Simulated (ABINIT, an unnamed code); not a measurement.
The system is BaO, space group Fm-3m.

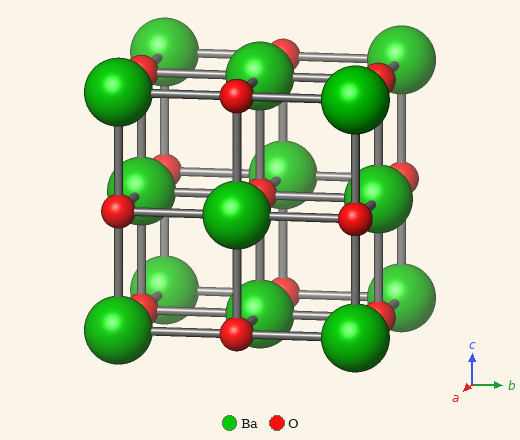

The structure (barium green, oxygen red). Some periodic images of atoms are drawn too.

It takes space group Fm-3m (No. 225, cubic). The conventional cell has a = 5.452 Å, b = 5.452 Å, c = 5.452 Å, α = 90.00°, β = 90.00°, γ = 90.00°. Nearest to Ba lie 6 O at 2.73 Å. Nearest to O lie 6 Ba at 2.73 Å. Farther neighbours and most contacts between anions are not listed.

```
Ba O
1.0
     0.00000    2.72610    2.72610
     2.72610    0.00000    2.72610
     2.72610    2.72610    0.00000
Ba O
1 1
Direct
  0.00000 0.00000 0.00000
  0.50000 0.50000 0.50000
```

Computed with the unnamed code: DFT LDA, scalar-relativistic, plane waves, norm-conserving pseudopotentials of its library (PseudoDojo's, some remade). Run with cutoff 979.61 eV, 8×8×8 k-mesh, fixed occupations, PseudoDojo norm-conserving pseudopotentials potentials.

The database entry behind the starting cell differs from later determinations by our own check (0.1 to 0.3 % short, probably kX units), so it need not match the best structure at ambient conditions.

Q: What does the calculation give for the static dielectric tensor (ions relaxed, fixed cell)?

Cubic symmetry reduces a second-rank tensor to one number. Polar modes add to the electronic screening, so the static value lies above ε∞ (4.26 on average), here by 110.04. The static dielectric tensor (ions relaxed, fixed cell) is isotropic, 114.3.

Static dielectric tensor (ions relaxed, fixed cell):

```
114.3   0.0   0.0
  0.0 114.3   0.0
  0.0   0.0 114.3
```

Cost of the run (unnamed code, DFPT phonons and Raman tensors, LDA, BaO, 2 atoms, k-mesh 8×8×8, cutoff 979.6 eV): 82 s of wall time on 4 threads of Intel Xeon at 2.70GHz, shared host.

[Host names and launcher messages were left out of these logs when they were recorded.]

[Logs are printed without paths, hosts, clocks, repeated set-up lines and the standing remarks that a program may print on its own settings, such as how far it seeks lower states.]

[Hosts, paths, dates, database ids (printed as entryN), source tags and the programs' standing remarks are cut or masked in the printed files.]
